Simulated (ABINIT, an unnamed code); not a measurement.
## Converging GW for MgO (P6_3mc) in ABINIT

What does each rung of G0W0 on MgO (P6_3mc) cost, and what does it buy?

Calculated with ABINIT 10.8.3; PBEsol and many-body steps on it, plane waves.

## Step 1: Starting point

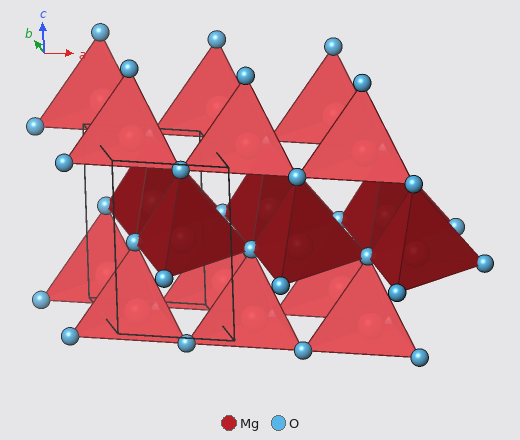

The cell as given, slightly off an axis (magnesium red, oxygen blue). 3×2×1 cells are drawn. Some periodic images of atoms are drawn too.

The cell and positions are those that the Materials Project relaxed with its own functionals (PBE, PBE+U or r2SCAN), kept fixed. This is not the form that MgO usually takes at ambient conditions.

## Step 2: Empty states on the mesh, 3×3×2 mesh, 164 bands

This step: ABINIT 10.8.3; DFT, PBEsol, plane waves, norm-conserving pseudopotentials.

The sums over transitions need many empty states on a uniform mesh; this step solves for them.

The input, run.abi:

```
acell 3*1.0 Angstrom
rprim 
  3.307786986490 0.000000000027 0.000000000000
  -1.653893493269 2.864627560595 0.000000000000
  0.000000000000 0.000000000000 4.982881670000
ntypat 2
znucl 12 8
natom 4
typat 1 1 2 2
xred 
  0.333333333333 0.666666666667 0.002159740000
  0.666666666667 0.333333333333 0.502159740000
  0.333333333333 0.666666666667 0.402440260000
  0.666666666667 0.333333333333 0.902440260000
pp_dirpath "pseudos"
pseudos "Mg.upf, O.upf"
ecut 38
ngkpt 3 3 2
nshiftk 1
shiftk 0 0 0
kptopt 1
chksymbreak 0
irdden 1
istwfk *1
nband 164
prtvol 0
optdriver 6
gwr_task "HDIAGO"
paral_kgb 0
occopt 1
indata_prefix "in"
outdata_prefix "out"
tmpdata_prefix "tmp"
```

Launch:

```console
> OMP_NUM_THREADS=1 mpirun -n 4 abinit run.abi > log
```

What it wrote:

```text
.Version 10.8.3 of ABINIT. v10.8.2 released Aug 2026.

 Symmetries : space group P6_3 m c (#186); Bravais hP (primitive hexag.)
[... echo of the input left out ...]
== DATASET  1 ==================================================================
-   mpi_nproc: 4, omp_nthreads: 1 (-1 if OMP is not activated)

--- !DatasetInfo
iteration_state: {dtset: 1, }
dimensions: {natom: 4, nkpt: 6, mband: 164, nsppol: 1, nspinor: 1, nspden: 1, mpw: 3588, }
cutoff_energies: {ecut:  38.0, pawecutdg:  -1.0, }
[...]
Direct band gap semiconductor
 Fundamental gap:     3.365 (eV)
   VBM:     2.259 (eV) at k: [ 0.0000E+00,  0.0000E+00,  0.0000E+00]
   CBM:     5.624 (eV) at k: [ 0.0000E+00,  0.0000E+00,  0.0000E+00]
 Direct gap:         3.365 (eV) at k: [ 0.0000E+00,  0.0000E+00,  0.0000E+00]

== END DATASET(S) ==============================================================
================================================================================

 -outvars: echo values of variables after computation  --------
           etotal      0.0000000000E+00
            nband         164
             nkpt           6
          spgroup         186
 [... the other variables as echoed above ...]

 Calculation completed.
```

Wall time 62 s (4 MPI ranks of Arm Neoverse V1, shared host); peak memory 3 GiB.

This step gave:

| Property | Result |
| --- | --- |
| gap | 3.365 eV |
| k of the valence top | 0, 0, 0 |
| k of the conduction bottom | 0, 0, 0 |
| least direct gap | 3.365 eV |
| k points computed | 6 |
| lowest point of the top converged band, above the valence top | 109.8746 eV |

On this mesh the gap is 3.365 eV.

The density comes from a self-consistent run that is not shown.

## Step 3: Screening, 3×3×2 mesh, 33 bands, screening to 76.2 eV

The RPA dielectric matrix is built and inverted for each q.

This step: RPA screening on PBEsol, plane waves, norm-conserving pseudopotentials.

run.abi: that of step 2 with these lines changed.

```diff
@@ -22,10 +22,11 @@
 chksymbreak 0
-irdden 1
 istwfk *1
-nband 164
-prtvol 0
-optdriver 6
-gwr_task "HDIAGO"
-paral_kgb 0
 occopt 1
+irdwfk 1
+optdriver 3
+nband 33
+ecuteps 2.8
+inclvkb 2
+awtr 1
+symchi 1
 indata_prefix "in"
```

What it wrote:

```text
.Version 10.8.3 of ABINIT. v10.8.2 released Aug 2026.

 Symmetries : space group P6_3 m c (#186); Bravais hP (primitive hexag.)
[... echo of the input left out ...]
== DATASET  1 ==================================================================
-   mpi_nproc: 4, omp_nthreads: 1 (-1 if OMP is not activated)

--- !DatasetInfo
iteration_state: {dtset: 1, }
dimensions: {natom: 4, nkpt: 6, mband: 33, nsppol: 1, nspinor: 1, nspden: 1, mpw: 3588, }
cutoff_energies: {ecut:  38.0, pawecutdg:  -1.0, }
electrons: {nelect:   3.20000000E+01, charge:   0.00000000E+00, occopt:   1.00000000E+00, tsmear:   1.00000000E-02, }

 SCREENING: Calculation of the susceptibility and dielectric matrices

 Based on a program developped by R.W. Godby, V. Olevano, G. Onida, and L. Reining.
 Incorporated in ABINIT by V. Olevano, G.-M. Rignanese, and M. Torrent.
.Using double precision arithmetic ; gwpc =  8

[... cell and pseudopotentials left out ...]
--------------------------------------------------------------------------------

 ==== K-mesh for the wavefunctions ====
 Number of points in the irreducible wedge :     6
[... list of points left out ...]
 Together with 12 symmetry operations and time-reversal symmetry
 yields    18 points in the full Brillouin Zone.

 ==== Q-mesh for the screening function ====
 Number of points in the irreducible wedge :     6
[... list of points left out ...]
 Together with 12 symmetry operations and time-reversal symmetry
 yields    18 points in the full Brillouin Zone.

 setmesh: FFT mesh size selected  =    20x   20x   36
          total number of points  =        14400

 vcoul_init : cutoff-mode = AUXILIARY_FUNCTION
 q-points for optical limit:   1
     1)      0.000010    0.000020    0.000030

- screening: taking advantage of time-reversal symmetry
- Maximum band index for partially occupied states nbvw = 16
- Remaining bands to be divided among processors   nbcw = 17
- Number of bands treated by each node ~4

 Number of electrons calculated from density =   32.0000; Expected =   32.0000
 average of density, n =  0.100431
 r_s =    1.3346
 omega_plasma =   30.5696 [eV]

 calculating chi0 at frequencies [eV] :
  1    0.000000E+00    0.000000E+00
  2    0.000000E+00    3.056956E+01

--------------------------------------------------------------------------------
  q-point number  1        q = ( 0.000000, 0.000000, 0.000000) [r.l.u.]
--------------------------------------------------------------------------------
[... chi0 elements left out ...]
 For q-point:  0.000010 0.000020 0.000030
  dielectric constant =   3.1461
  dielectric constant without local fields =   3.2937

  Average fulfillment of the sum rule on Im[epsilon] for q-point    1 :     18.10  [%]
[... wings left out ...]
  q-point number  2        q = ( 0.333333, 0.000000, 0.000000) [r.l.u.]
--------------------------------------------------------------------------------
[... chi0 elements left out ...]
  Average fulfillment of the sum rule on Im[epsilon] for q-point    2 :     23.84  [%]

 [... 4 further q-points ...]
```

The job ended after 3.6 s (4 MPI ranks; peak memory 0.42 GiB; 14 s of CPU time).

This step gave:

| Property | Result |
| --- | --- |
| ε∞ with local fields, on this mesh, along the program's q direction | 3.146 |
| the same without local fields | 3.294 |
| plasma frequency | 30.57 eV |
| plane waves in the screening matrix | 73 |

Local fields lower ε∞ by 4 %. On a Γ-centred mesh this coarse the value itself is usually too large, while a short band sum pulls it down.

## Step 4: 33 bands, 76.2 eV

The self-energy is evaluated for the states that the input lists, and the levels follow from it, in one-shot runs by the linearised quasiparticle equation.

This step: G0W0 on PBEsol, plane waves, norm-conserving pseudopotentials.

run.abi: that of step 3 with these lines changed.

```diff
@@ -25,8 +25,15 @@
 irdwfk 1
-optdriver 3
+optdriver 4
 nband 33
+gwcalctyp 0
+ecutsigx 38
+symsigma 1
+nkptgw 1
+kptgw 
+  0.0000000000 0.0000000000 0.0000000000
+bdgw 
+  14 18
 ecuteps 2.8
-inclvkb 2
-awtr 1
-symchi 1
+irdscr 1
+ppmodel 1
 indata_prefix "in"
```

What it wrote:

```text
.Version 10.8.3 of ABINIT. v10.8.2 released Aug 2026.

 Symmetries : space group P6_3 m c (#186); Bravais hP (primitive hexag.)
[... echo of the input left out ...]
== DATASET  1 ==================================================================
-   mpi_nproc: 4, omp_nthreads: 1 (-1 if OMP is not activated)

--- !DatasetInfo
iteration_state: {dtset: 1, }
dimensions: {natom: 4, nkpt: 6, mband: 33, nsppol: 1, nspinor: 1, nspden: 1, mpw: 3588, }
cutoff_energies: {ecut:  38.0, pawecutdg:  -1.0, }
electrons: {nelect:   3.20000000E+01, charge:   0.00000000E+00, occopt:   1.00000000E+00, tsmear:   1.00000000E-02, }

 SIGMA: Calculation of the GW corrections

 Based on a program developped by R.W. Godby, V. Olevano, G. Onida, and L. Reining.
 Incorporated in ABINIT by V. Olevano, G.-M. Rignanese, and M. Torrent.
.Using double precision arithmetic ; gwpc =  8

[... cell and pseudopotentials left out ...]
--------------------------------------------------------------------------------

 ==== K-mesh for the wavefunctions ====
 Number of points in the irreducible wedge :     6
[... list of points left out ...]
 Together with 12 symmetry operations and time-reversal symmetry
 yields    18 points in the full Brillouin Zone.

 ==== Q-mesh for screening function ====
 Number of points in the irreducible wedge :     6
[... list of points left out ...]
 Together with 12 symmetry operations and time-reversal symmetry
 yields    18 points in the full Brillouin Zone.

 vcoul_init : cutoff-mode = AUXILIARY_FUNCTION
 q-points for optical limit:   1
     1)      0.000010    0.000020    0.000030
 setmesh: FFT mesh size selected  =    32x   32x   54
          total number of points  =        55296

 Number of electrons calculated from density =   32.0000; Expected =   32.0000
 average of density, n =  0.100431
 r_s =    1.3346
 omega_plasma =   30.5696 [eV]

 === KS Band Gaps ===
  >>>> For spin  1
   Minimum direct gap =   3.3649 [eV], located at k-point      :   0.0000  0.0000  0.0000
   Fundamental gap    =   3.3649 [eV], Top of valence bands at :   0.0000  0.0000  0.0000
                                       Bottom of conduction at :   0.0000  0.0000  0.0000
 SIGMA fundamental parameters:
 PLASMON POLE MODEL  1
 number of plane-waves for SigmaX                 3549
 number of plane-waves for SigmaC and W             73
 number of plane-waves for wavefunctions          3549
 number of bands                                    33
 number of independent spin polarizations            1
 number of spinorial components                      1
 number of k-points in IBZ                           6
 number of q-points in IBZ                           6
 number of symmetry operations                      12
 number of k-points in BZ                           18
 number of q-points in BZ                           18
 number of frequencies for dSigma/dE                 9
 frequency step for dSigma/dE [eV]                0.25
 number of omega for Sigma on real axis              0
 max omega for Sigma on real axis  [eV]           0.00
 zcut for avoiding poles [eV]                     0.10

 EPSILON^-1 parameters (SCR file):
 dimension of the eps^-1 matrix on file             73
 dimension of the eps^-1 matrix used                73
 number of plane-waves for wavefunctions          3549
 number of bands                                    33
 number of q-points in IBZ                           6
 number of frequencies                               2
 number of real frequencies                          1
 number of imag frequencies                          1

 matrix elements of self-energy operator (all in [eV])

 Perturbative Calculation

--- !SelfEnergy_ee
iteration_state: {dtset: 1, }
kpoint     : [   0.000,    0.000,    0.000, ]
spin       : 1
KS_gap     :    3.365
QP_gap     :    5.423
Delta_QP_KS:    2.058
data: !SigmaeeData |
     Band     E0 <VxcDFT>   SigX SigC(E0)      Z dSigC/dE  Sig(E)    E-E0       E
       14   1.814 -19.089 -24.713   4.728   0.788  -0.269 -19.795  -0.706   1.108
       15   1.814 -19.089 -24.713   4.728   0.788  -0.269 -19.795  -0.706   1.108
       16   2.259 -19.448 -24.889   4.601   0.790  -0.265 -20.112  -0.664   1.595
       17   5.624 -10.879  -6.575  -2.669   0.852  -0.173  -9.485   1.394   7.018
       18  10.677 -10.754  -5.463  -3.039   0.851  -0.175  -8.837   1.917  12.594

== END DATASET(S) ==============================================================
================================================================================

 -outvars: echo values of variables after computation  --------
           etotal      0.0000000000E+00
            nband          33
             nkpt           6
          spgroup         186
 [... the other variables as echoed above ...]

 Calculation completed.
```

Elapsed: 2.3 s, on 4 MPI ranks; peak memory 0.11 GiB; 8.9 s of CPU time.

This step gave:

* G0W0 gap on the points computed: 5.423 eV
* starting gap on the mesh: 3.365 eV
* k of the valence top: 0, 0, 0
* k of the conduction bottom: 0, 0, 0
* Z at the valence top: 0.79
* Z at the conduction bottom: 0.852
* least direct G0W0 gap on the computed points: 5.423 eV

The gap on the mesh goes from 3.36 eV to 5.42 eV, a correction of +2.06 eV.

## Step 5: Screening, 3×3×2 mesh, 73 bands, screening to 141.5 eV

This step: RPA screening on PBEsol, plane waves, norm-conserving pseudopotentials.

run.abi: that of step 4 with these lines changed.

```diff
@@ -25,15 +25,8 @@
 irdwfk 1
-optdriver 4
-nband 33
-gwcalctyp 0
-ecutsigx 38
-symsigma 1
-nkptgw 1
-kptgw 
-  0.0000000000 0.0000000000 0.0000000000
-bdgw 
-  14 18
-ecuteps 2.8
-irdscr 1
-ppmodel 1
+optdriver 3
+nband 73
+ecuteps 5.2
+inclvkb 2
+awtr 1
+symchi 1
 indata_prefix "in"
```

What it wrote:

```text
.Version 10.8.3 of ABINIT. v10.8.2 released Aug 2026.

 Symmetries : space group P6_3 m c (#186); Bravais hP (primitive hexag.)
[... echo of the input left out ...]
== DATASET  1 ==================================================================
-   mpi_nproc: 4, omp_nthreads: 1 (-1 if OMP is not activated)

--- !DatasetInfo
iteration_state: {dtset: 1, }
dimensions: {natom: 4, nkpt: 6, mband: 73, nsppol: 1, nspinor: 1, nspden: 1, mpw: 3588, }
cutoff_energies: {ecut:  38.0, pawecutdg:  -1.0, }
electrons: {nelect:   3.20000000E+01, charge:   0.00000000E+00, occopt:   1.00000000E+00, tsmear:   1.00000000E-02, }

 SCREENING: Calculation of the susceptibility and dielectric matrices

 Based on a program developped by R.W. Godby, V. Olevano, G. Onida, and L. Reining.
 Incorporated in ABINIT by V. Olevano, G.-M. Rignanese, and M. Torrent.
.Using double precision arithmetic ; gwpc =  8

[... cell and pseudopotentials left out ...]
--------------------------------------------------------------------------------

 ==== K-mesh for the wavefunctions ====
 Number of points in the irreducible wedge :     6
[... list of points left out ...]
 Together with 12 symmetry operations and time-reversal symmetry
 yields    18 points in the full Brillouin Zone.

 ==== Q-mesh for the screening function ====
 Number of points in the irreducible wedge :     6
[... list of points left out ...]
 Together with 12 symmetry operations and time-reversal symmetry
 yields    18 points in the full Brillouin Zone.

 setmesh: FFT mesh size selected  =    24x   24x   36
          total number of points  =        20736

 vcoul_init : cutoff-mode = AUXILIARY_FUNCTION
 q-points for optical limit:   1
     1)      0.000010    0.000020    0.000030

- screening: taking advantage of time-reversal symmetry
- Maximum band index for partially occupied states nbvw = 16
- Remaining bands to be divided among processors   nbcw = 57
- Number of bands treated by each node ~14

 Number of electrons calculated from density =   32.0000; Expected =   32.0000
 average of density, n =  0.100431
 r_s =    1.3346
 omega_plasma =   30.5696 [eV]

 calculating chi0 at frequencies [eV] :
  1    0.000000E+00    0.000000E+00
  2    0.000000E+00    3.056956E+01

--------------------------------------------------------------------------------
  q-point number  1        q = ( 0.000000, 0.000000, 0.000000) [r.l.u.]
--------------------------------------------------------------------------------
[... chi0 elements left out ...]
 For q-point:  0.000010 0.000020 0.000030
  dielectric constant =   3.1514
  dielectric constant without local fields =   3.3918

  Average fulfillment of the sum rule on Im[epsilon] for q-point    1 :     42.34  [%]
[... wings left out ...]
  q-point number  2        q = ( 0.333333, 0.000000, 0.000000) [r.l.u.]
--------------------------------------------------------------------------------
[... chi0 elements left out ...]
  Average fulfillment of the sum rule on Im[epsilon] for q-point    2 :     48.32  [%]

 [... 4 further q-points ...]
```

It took 9 s on 4 MPI ranks; peak memory 0.54 GiB.

This step gave:

```
ε∞ with local fields, on this mesh, along the program's q direction : 3.151
the same without local fields                                       : 3.392
plasma frequency                                                    : 30.57 eV
plane waves in the screening matrix                                 : 183
```

(Part 1 of 2 ends here.)

[Paths, hosts, dates, memory and timing lines, banners, echoed tables and standing remarks are left out of the program output.]

[Logs are printed without paths, hosts, clocks, repeated set-up lines and the standing remarks that a program may print on its own settings, such as how far it seeks lower states.]

[Runs of the session that timed out or met a known fault of the program may be left out.]

[Hosts, paths, dates, database ids (printed as entryN), source tags and the programs' standing remarks are cut or masked in the printed files.]

[G0W0 gaps are taken among the corrected bands and points alone; a level outside them can change the order at an edge.]

[Where the unnamed code stands beside ABINIT at settings called matched, ABINIT's density can come from a denser mesh and the files from another edition; pairs whose starting gaps differed by over 0.03 eV were left out, so agreement reads better than it is.]
